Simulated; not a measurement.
# Optical absorption of ZnSe by PBE, PBEsol and LDA

Stilleite (ZnSe) in the cubic space group F4̄3m, a = 5.668 Å. The same cell was run with PBE, PBEsol and LDA on 10 × 10 × 10 k-points with the bands interpolated in between, from independent transitions between the bands. The plot shows ε₂.

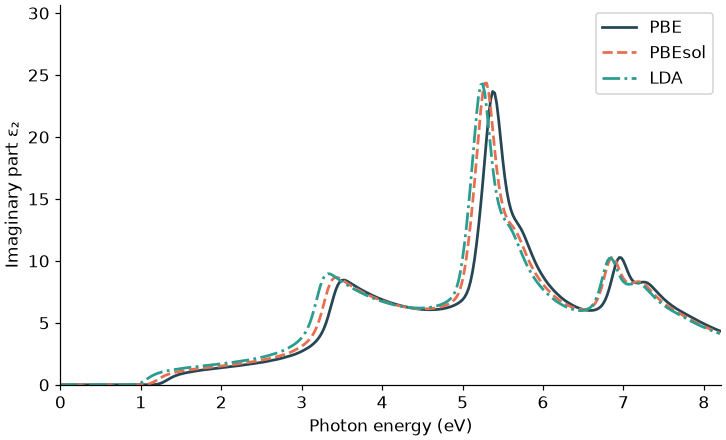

| functional | smallest vertical gap (eV) | ε∞ | one peak of ε₂ (eV) |
| --- | --- | --- | --- |
| PBE | 1.28 | 7.66 | 5.4 |
| PBEsol | 1.16 | 7.96 | 5.3 |
| LDA | 1.03 | 8.25 | 5.2 |

PBE opens the widest vertical gap, 1.28 eV, 0.25 eV more than LDA, and has the lowest ε∞. Moved up by 0.15 eV, the curve of LDA stays within 5 % of the tallest peak from that of PBE. Excitons are missing, so measured absorption is stronger near its onset. Local fields are left out. All of these functionals as a rule give too small a gap.

Unless a measurement is named, the values are calculated.

Measured cost of the runs behind these results (SCF, optical response and bands, ZnSe, 2 atoms, k-mesh 7×7×7, cutoff 420 eV, dense mesh 10×10×10), all on 4 threads of Arm Neoverse V2, shared host:

| level | wall time |
| --- | --- |
| PBEsol | 9.9 s |
| LDA | 9.7 s |
| PBE | 9.3 s |
